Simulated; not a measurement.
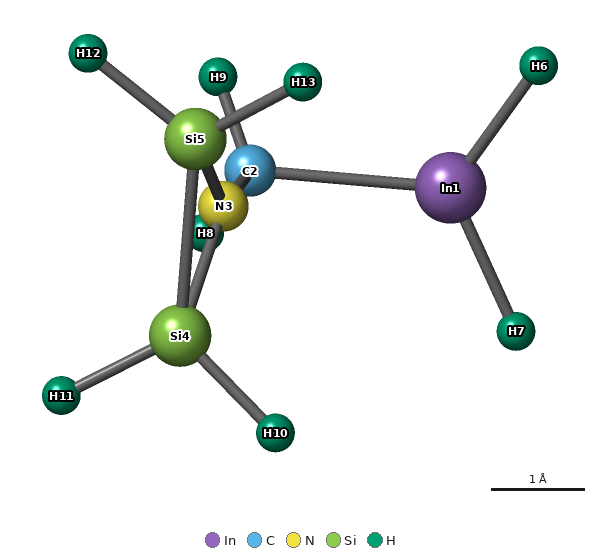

Fig. 1: The input geometry (ball-and-stick view, seen at a tilt; atoms are numbered from 1 in the order of the input). Sticks mark near contacts. Bond lengths as drawn: C–H 1.09 Å, C–In 2.18 Å, C–N 1.46 Å, H–In 1.73 Å, H–Si 1.49 Å, N–Si 1.74 Å and Si–Si 2.23 Å.

**Molecular dynamics, with input and output: CH₈InNSi₂ (part 1 of 3)**

System: CH₈InNSi₂, SMILES [InH2][CH2]N1[SiH2][SiH2]1.
Method: RKS BLYP-d4/def2-SVP.

The geometry comes from this level: PBE0-D4/def2-TZVP. Figures and captions count atoms from 1; the log counts them from 0 in places.

### The input
```yaml
crystal:
  periodic: [false, false, false]
  atoms:
    - {symbol: In, position_ang: [-1.964773, 1.303431, -0.151660]}
    - {symbol: C, position_ang: [-1.129730, -0.568314, 0.578607]}
    - {symbol: N, position_ang: [0.252197, -0.413050, 0.143455]}
    - {symbol: Si, position_ang: [1.288822, -0.863012, -1.175956]}
    - {symbol: Si, position_ang: [1.790219, 0.101898, 0.766095]}
    - {symbol: H, position_ang: [-1.815373, 2.724775, 0.820458]}
    - {symbol: H, position_ang: [-2.477370, 1.405269, -1.799471]}
    - {symbol: H, position_ang: [-1.578952, -1.453425, 0.125655]}
    - {symbol: H, position_ang: [-1.181704, -0.675627, 1.663074]}
    - {symbol: H, position_ang: [1.080687, -0.160318, -2.471756]}
    - {symbol: H, position_ang: [1.444300, -2.321091, -1.435906]}
    - {symbol: H, position_ang: [2.316794, -0.642012, 1.943825]}
    - {symbol: H, position_ang: [1.974895, 1.561455, 0.993581]}
basis:
  gaussian: {orbitals: def2-SVP}
hamiltonian: {xc: {name: BLYP}, dispersion: d4}
md: {timestep: 1 fs, n_steps: 50, ensemble: nvt_langevin, temperature: 500, initial_velocities: maxwell_boltzmann, friction: 0.01, seed: 551}
```

Launch command:
```bash
dft run in.yaml --threads 2 --pin off --events-out ev --progress --plain --max-ram 20480MiB --backend cpu
```

### The program's output
```
Functional definition: BLYP
  name "BLYP"
  cite "Becke, Phys. Rev. A 38, 3098 (1988) doi:10.1103/PhysRevA.38.3098"
  cite "Lee, Yang & Parr, Phys. Rev. B 37, 785 (1988) doi:10.1103/PhysRevB.37.785"
  parameter beta = 0.0042
  parameter a = 0.04918
  parameter b = 0.132
  parameter c = 0.2533
  parameter d = 0.349
  exchange = b88_x(beta = beta)
  correlation = lyp_c(a = a, b = b, c = c, d = d)
1502 factors; their error is unknown
mean field evaluation 1: about -23560.1213 eV, gradient 7.6e1 eV
mean field evaluation 2: about -23450.7594 eV, gradient 1.9e2 eV
mean field evaluation 4: about -23573.4948 eV, gradient 2.2e1 eV
mean field evaluation 8: about -23574.6262 eV, gradient 3.1e-1 eV
mean field evaluation 16: about -23574.5383 eV, gradient 3.1e-4 eV
mean field -23574.53831669 eV, -866.3483037424 hartree, gradient 5.2e-5 eV, S^2 0.000000; 0 other end points of the search recorded, 0 dependent functions left out
the calculation of the forces begins
reference -23574.53876654 eV, -866.3483202739 hartree; 35, 35 occupied and 95, 95 virtual orbitals, 1502 factors
md step     0: t =     0.00 fs  T =   461.5 K  F+E_penalty+E_count = -23575.33419011 eV  E_kin = 0.775560 eV  (29 SCF iters)
these checks for a lower state are left out or cut short: starts, cluster_reference, orbital_swaps, neighbouring_geometries, increment
1502 factors; their error is unknown
mean field -23574.51814076 eV, -866.3475622907 hartree, gradient 1.6e-5 eV, S^2 0.000000; 0 other end points of the search recorded, 0 dependent functions left out
the calculation of the forces begins
reference -23574.51858984 eV, -866.3475787942 hartree; 35, 35 occupied and 95, 95 virtual orbitals, 1502 factors
md step     1: t =     1.00 fs  T =   467.6 K  F+E_penalty+E_count = -23575.31417208 eV  E_kin = 0.785792 eV  (31 SCF iters, 3 dispersion substeps)
[... from here on the SCF iterations and repeated set-up lines of each step are left out, up to the last step ...]
md step     2: t =     2.00 fs  T =   411.0 K  F+E_penalty+E_count = -23575.25055899 eV  E_kin = 0.690576 eV  (31 SCF iters, 3 dispersion substeps)
md step     3: t =     3.00 fs  T =   397.6 K  F+E_penalty+E_count = -23575.18687375 eV  E_kin = 0.668113 eV  (31 SCF iters, 3 dispersion substeps)
md step     4: t =     4.00 fs  T =   365.4 K  F+E_penalty+E_count = -23575.15652183 eV  E_kin = 0.613930 eV  (31 SCF iters, 3 dispersion substeps)
md step     5: t =     5.00 fs  T =   366.6 K  F+E_penalty+E_count = -23575.16822571 eV  E_kin = 0.615948 eV  (31 SCF iters, 3 dispersion substeps)
md step     6: t =     6.00 fs  T =   364.1 K  F+E_penalty+E_count = -23575.18810482 eV  E_kin = 0.611751 eV  (31 SCF iters, 3 dispersion substeps)
md step     7: t =     7.00 fs  T =   353.1 K  F+E_penalty+E_count = -23575.17708263 eV  E_kin = 0.593276 eV  (31 SCF iters, 3 dispersion substeps)
md step     8: t =     8.00 fs  T =   334.5 K  F+E_penalty+E_count = -23575.11964358 eV  E_kin = 0.562020 eV  (32 SCF iters, 3 dispersion substeps)
md step     9: t =     9.00 fs  T =   305.3 K  F+E_penalty+E_count = -23575.05320771 eV  E_kin = 0.513007 eV  (32 SCF iters, 3 dispersion substeps)
md step    10: t =    10.00 fs  T =   301.5 K  F+E_penalty+E_count = -23575.02729681 eV  E_kin = 0.506684 eV  (32 SCF iters, 3 dispersion substeps)
md step    11: t =    11.00 fs  T =   326.4 K  F+E_penalty+E_count = -23575.05426746 eV  E_kin = 0.548543 eV  (32 SCF iters, 3 dispersion substeps)
md step    12: t =    12.00 fs  T =   360.3 K  F+E_penalty+E_count = -23575.09696715 eV  E_kin = 0.605417 eV  (33 SCF iters, 3 dispersion substeps)
md step    13: t =    13.00 fs  T =   407.2 K  F+E_penalty+E_count = -23575.12217041 eV  E_kin = 0.684167 eV  (31 SCF iters, 3 dispersion substeps)
md step    14: t =    14.00 fs  T =   457.2 K  F+E_penalty+E_count = -23575.12202235 eV  E_kin = 0.768227 eV  (31 SCF iters, 3 dispersion substeps)
md step    15: t =    15.00 fs  T =   458.1 K  F+E_penalty+E_count = -23575.09481666 eV  E_kin = 0.769776 eV  (31 SCF iters, 3 dispersion substeps)
md step    16: t =    16.00 fs  T =   444.9 K  F+E_penalty+E_count = -23575.06121300 eV  E_kin = 0.747675 eV  (31 SCF iters, 3 dispersion substeps)
md step    17: t =    17.00 fs  T =   391.2 K  F+E_penalty+E_count = -23575.01567559 eV  E_kin = 0.657312 eV  (31 SCF iters, 3 dispersion substeps)
md step    18: t =    18.00 fs  T =   341.6 K  F+E_penalty+E_count = -23574.95277485 eV  E_kin = 0.574066 eV  (31 SCF iters, 3 dispersion substeps)
md step    19: t =    19.00 fs  T =   327.7 K  F+E_penalty+E_count = -23574.89424018 eV  E_kin = 0.550672 eV  (32 SCF iters, 3 dispersion substeps)
md step    20: t =    20.00 fs  T =   344.4 K  F+E_penalty+E_count = -23574.85891179 eV  E_kin = 0.578643 eV  (31 SCF iters, 3 dispersion substeps)
md step    21: t =    21.00 fs  T =   350.5 K  F+E_penalty+E_count = -23574.88942148 eV  E_kin = 0.588902 eV  (31 SCF iters, 3 dispersion substeps)
md step    22: t =    22.00 fs  T =   373.5 K  F+E_penalty+E_count = -23574.95612930 eV  E_kin = 0.627680 eV  (32 SCF iters, 3 dispersion substeps)
md step    23: t =    23.00 fs  T =   396.7 K  F+E_penalty+E_count = -23574.96262004 eV  E_kin = 0.666655 eV  (31 SCF iters, 3 dispersion substeps)
md step    24: t =    24.00 fs  T =   381.7 K  F+E_penalty+E_count = -23574.88354432 eV  E_kin = 0.641323 eV  (31 SCF iters, 3 dispersion substeps)
md step    25: t =    25.00 fs  T =   324.5 K  F+E_penalty+E_count = -23574.78378411 eV  E_kin = 0.545322 eV  (33 SCF iters, 3 dispersion substeps)
md step    26: t =    26.00 fs  T =   288.5 K  F+E_penalty+E_count = -23574.74032596 eV  E_kin = 0.484810 eV  (32 SCF iters, 3 dispersion substeps)
md step    27: t =    27.00 fs  T =   305.8 K  F+E_penalty+E_count = -23574.76999235 eV  E_kin = 0.513808 eV  (32 SCF iters, 3 dispersion substeps)
md step    28: t =    28.00 fs  T =   379.1 K  F+E_penalty+E_count = -23574.84283544 eV  E_kin = 0.637065 eV  (31 SCF iters, 3 dispersion substeps)
md step    29: t =    29.00 fs  T =   411.7 K  F+E_penalty+E_count = -23574.90403994 eV  E_kin = 0.691753 eV  (31 SCF iters, 3 dispersion substeps)
md step    30: t =    30.00 fs  T =   436.4 K  F+E_penalty+E_count = -23574.91202955 eV  E_kin = 0.733397 eV  (32 SCF iters, 3 dispersion substeps)
md step    31: t =    31.00 fs  T =   390.1 K  F+E_penalty+E_count = -23574.87951357 eV  E_kin = 0.655524 eV  (31 SCF iters, 3 dispersion substeps)
md step    32: t =    32.00 fs  T =   388.0 K  F+E_penalty+E_count = -23574.86914972 eV  E_kin = 0.652067 eV  (31 SCF iters, 3 dispersion substeps)
md step    33: t =    33.00 fs  T =   390.0 K  F+E_penalty+E_count = -23574.88232654 eV  E_kin = 0.655389 eV  (31 SCF iters, 3 dispersion substeps)
md step    34: t =    34.00 fs  T =   410.5 K  F+E_penalty+E_count = -23574.87058166 eV  E_kin = 0.689769 eV  (32 SCF iters, 3 dispersion substeps)
md step    35: t =    35.00 fs  T =   388.5 K  F+E_penalty+E_count = -23574.81883313 eV  E_kin = 0.652760 eV  (32 SCF iters, 3 dispersion substeps)
md step    36: t =    36.00 fs  T =   359.4 K  F+E_penalty+E_count = -23574.76804341 eV  E_kin = 0.604000 eV  (32 SCF iters, 3 dispersion substeps)
md step    37: t =    37.00 fs  T =   335.7 K  F+E_penalty+E_count = -23574.74698617 eV  E_kin = 0.564036 eV  (31 SCF iters, 3 dispersion substeps)
md step    38: t =    38.00 fs  T =   324.9 K  F+E_penalty+E_count = -23574.75741660 eV  E_kin = 0.545947 eV  (31 SCF iters, 3 dispersion substeps)
md step    39: t =    39.00 fs  T =   328.8 K  F+E_penalty+E_count = -23574.79260641 eV  E_kin = 0.552460 eV  (32 SCF iters, 3 dispersion substeps)
md step    40: t =    40.00 fs  T =   318.1 K  F+E_penalty+E_count = -23574.82434929 eV  E_kin = 0.534580 eV  (32 SCF iters, 3 dispersion substeps)
md step    41: t =    41.00 fs  T =   341.2 K  F+E_penalty+E_count = -23574.81120761 eV  E_kin = 0.573380 eV  (31 SCF iters, 3 dispersion substeps)
md step    42: t =    42.00 fs  T =   306.8 K  F+E_penalty+E_count = -23574.77616736 eV  E_kin = 0.515535 eV  (31 SCF iters, 3 dispersion substeps)
md step    43: t =    43.00 fs  T =   323.2 K  F+E_penalty+E_count = -23574.82392422 eV  E_kin = 0.543021 eV  (32 SCF iters, 3 dispersion substeps)
md step    44: t =    44.00 fs  T =   401.1 K  F+E_penalty+E_count = -23574.95654027 eV  E_kin = 0.674011 eV  (32 SCF iters, 3 dispersion substeps)
md step    45: t =    45.00 fs  T =   466.9 K  F+E_penalty+E_count = -23575.04264817 eV  E_kin = 0.784516 eV  (32 SCF iters, 3 dispersion substeps)
md step    46: t =    46.00 fs  T =   465.3 K  F+E_penalty+E_count = -23575.01290143 eV  E_kin = 0.781834 eV  (31 SCF iters, 3 dispersion substeps)
md step    47: t =    47.00 fs  T =   371.5 K  F+E_penalty+E_count = -23574.91384897 eV  E_kin = 0.624278 eV  (31 SCF iters, 3 dispersion substeps)
md step    48: t =    48.00 fs  T =   304.2 K  F+E_penalty+E_count = -23574.80932505 eV  E_kin = 0.511110 eV  (31 SCF iters, 3 dispersion substeps)
md step    49: t =    49.00 fs  T =   263.6 K  F+E_penalty+E_count = -23574.74738944 eV  E_kin = 0.442881 eV  (31 SCF iters, 3 dispersion substeps)
these checks for a lower state are left out or cut short: starts, cluster_reference, orbital_swaps, neighbouring_geometries, increment
1502 factors; their error is unknown
mean field -23573.94468266 eV, -866.3264880941 hartree, gradient 2.0e-5 eV, S^2 0.000000; 0 other end points of the search recorded, 0 dependent functions left out
the calculation of the forces begins
reference -23573.94511389 eV, -866.3265039414 hartree; 35, 35 occupied and 95, 95 virtual orbitals, 1502 factors
1502 factors; their error is unknown
mean field evaluation 416: about -23558.2363 eV, gradient 7.9e1 eV
mean field -23573.94468266 eV, -866.3264880941 hartree, gradient 2.2e-5 eV, S^2 0.000000; 1 other end points of the search recorded, 0 dependent functions left out
the calculation of the forces begins
reference -23573.94511389 eV, -866.3265039414 hartree; 35, 35 occupied and 95, 95 virtual orbitals, 1502 factors
md step    50: t =    50.00 fs  T =   267.1 K  F+E_penalty+E_count = -23574.77349915 eV  E_kin = 0.448881 eV  (32 SCF iters, 3 dispersion substeps)
```

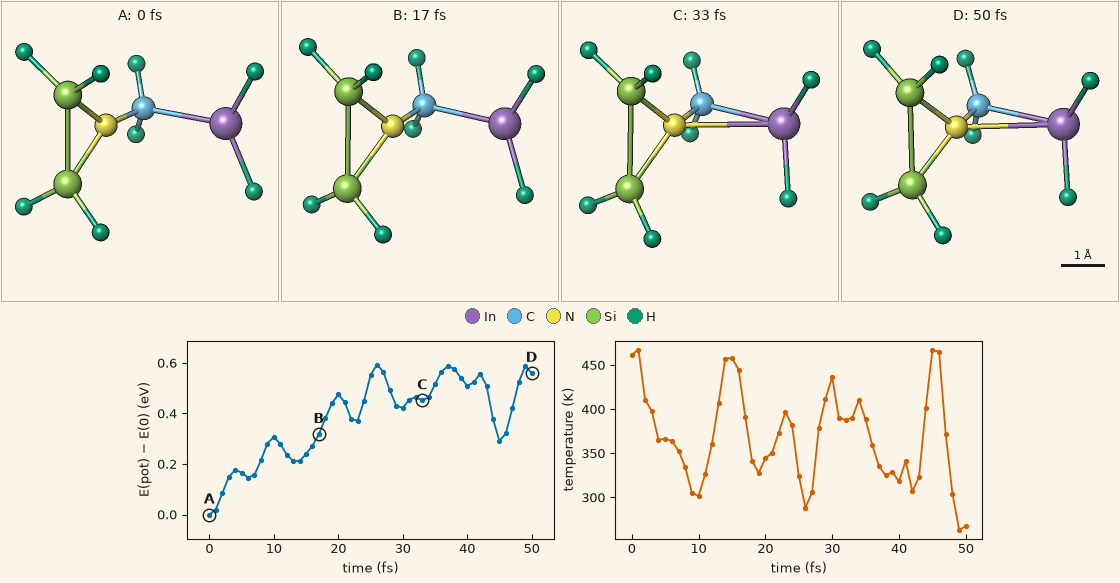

Fig. 2: Frames of the molecular dynamics (ball-and-stick, seen at a tilt) above the curves, on which the letters mark them. The trajectory kept here has 51 frames over 50 fs. The temperature starts at 462 K, ranges from 264 to 468 K and averages 357 K over the second half. The potential energy ends 0.561 eV above its first value. After an unweighted best fit of the last frame on the first, the root-mean-square displacement is 0.28 Å, and H7 has moved furthest (0.54 Å).

```
Total energy: -23574.77393038 eV, -866.3569623857 hartree
Atom 0 at    -1.940297     1.316834    -0.222491 Å, force     0.184327     0.928196     0.890964 eV/Å
Atom 1 at    -1.124312    -0.675951     0.452699 Å, force    -1.892868    -0.576073     1.701952 eV/Å
Atom 2 at     0.102013    -0.141232     0.046487 Å, force     1.898480     0.293314     0.129903 eV/Å
Atom 3 at     1.308963    -0.586685    -1.155886 Å, force     0.280608    -0.839385     0.534579 eV/Å
Atom 4 at     1.607908     0.107772     1.019996 Å, force    -0.434395    -2.101969    -0.722208 eV/Å
Atom 5 at    -1.588955     2.895123     0.739756 Å, force    -0.269570    -0.850729    -0.422884 eV/Å
Atom 6 at    -1.770288     1.329901    -1.934339 Å, force    -0.132849     0.089610    -0.540227 eV/Å
Atom 7 at    -1.500636    -1.463842    -0.230909 Å, force    -0.058164    -0.159193     0.403718 eV/Å
Atom 8 at    -1.130606    -0.928129     1.585649 Å, force    -0.331340     0.075303    -1.525194 eV/Å
Atom 9 at     1.173937     0.101985    -2.413138 Å, force     0.160985     0.658444    -0.918778 eV/Å
Atom 10 at     1.392715    -2.077865    -1.439532 Å, force     0.100236     0.195947     0.130020 eV/Å
Atom 11 at     1.693970    -0.937105     2.140779 Å, force     0.153551     0.187079    -0.445601 eV/Å
Atom 12 at     1.668111     1.370900     1.603963 Å, force     0.340997     2.099455     0.783758 eV/Å
Dipole moment:     0.312006    -0.359521     0.065615 e Å
```

### Trajectory as extended XYZ (Å, eV, eV/Å), 35 of the 51 frames kept, from step=0 to step=50
```
13
Properties=species:S:1:pos:R:3:forces:R:3 step=0 time_fs=0.0 energy=-23575.33419 temperature=461.5
In   -1.9648    1.3034   -0.1517   -0.3043   0.2240  -0.0368
C    -1.1297   -0.5683    0.5786    0.0540  -0.1431   0.0543
N     0.2522   -0.4130    0.1435   -0.7514   0.0441   0.1776
Si    1.2888   -0.8630   -1.1760    0.4012  -0.3050  -0.8525
Si    1.7902    0.1019    0.7661    0.7535   0.3756   0.5151
H    -1.8154    2.7248    0.8205    0.0661   0.2788   0.1665
H    -2.4774    1.4053   -1.7995   -0.0577   0.0310  -0.3219
H    -1.5790   -1.4534    0.1257   -0.2667  -0.4321  -0.2296
H    -1.1817   -0.6756    1.6631   -0.0651  -0.0369   0.5523
H     1.0807   -0.1603   -2.4718   -0.0186   0.1204  -0.2256
H     1.4443   -2.3211   -1.4359    0.0381  -0.2656  -0.0419
H     2.3168   -0.6420    1.9438    0.1026  -0.1409   0.2082
H     1.9749    1.5615    0.9936    0.0483   0.2498   0.0344
13
Properties=species:S:1:pos:R:3:forces:R:3 step=1 time_fs=1.0 energy=-23575.31417 temperature=467.6
In   -1.9645    1.3018   -0.1531   -0.2413   0.4167   0.1833
C    -1.1392   -0.5675    0.5792    0.1817  -0.7867   0.3740
N     0.2556   -0.4049    0.1332   -1.2281   0.0768   0.4363
Si    1.2943   -0.8587   -1.1773    0.4669  -0.6100  -0.4894
Si    1.7860    0.1020    0.7754    0.7349   0.0068   0.4100
H    -1.8144    2.7297    0.8488    0.0379   0.0718   0.0246
H    -2.4516    1.4121   -1.7985   -0.0871   0.0440  -0.4066
H    -1.5800   -1.4825    0.1256   -0.0146   0.1388   0.0403
H    -1.1724   -0.6878    1.6857   -0.0631   0.0541  -0.1628
H     1.0716   -0.1714   -2.4447   -0.0574   0.4097  -0.7157
H     1.4172   -2.3187   -1.4548    0.0763  -0.2505   0.0055
H     2.2965   -0.6528    1.9512    0.1128  -0.1674   0.2227
H     1.9884    1.5384    1.0077    0.0810   0.5959   0.0778
13
Properties=species:S:1:pos:R:3:forces:R:3 step=3 time_fs=3.0 energy=-23575.18687 temperature=397.6
In   -1.9636    1.2977   -0.1558   -0.1922   0.7318   0.3514
C    -1.1587   -0.5687    0.5824    0.6388  -1.5229   0.8450
N     0.2603   -0.3876    0.1113   -1.9784   0.1313   0.9646
Si    1.3051   -0.8507   -1.1803    0.5556  -1.0938  -0.1968
Si    1.7787    0.1031    0.7942    0.6990  -0.6008   0.3455
H    -1.8121    2.7410    0.8931   -0.0076  -0.2452  -0.2094
H    -2.4076    1.4246   -1.8154   -0.0773   0.0477  -0.3423
H    -1.5824   -1.5245    0.1327    0.2305   0.7702   0.2925
H    -1.1538   -0.7097    1.7236   -0.1129   0.2160  -1.1305
H     1.0507   -0.1772   -2.4163   -0.0809   0.7369  -1.2558
H     1.3685   -2.3200   -1.4956    0.1397  -0.0822   0.1222
H     2.2595   -0.6773    1.9779    0.0556  -0.0959   0.0772
H     2.0137    1.5107    1.0357    0.1302   1.0071   0.1364
```

Run time: the run behind this (13 atoms in its input) needed 2.1 min on 2 threads of AMD EPYC 7R13. The host was shared, so the time is rough. The program was a development build.
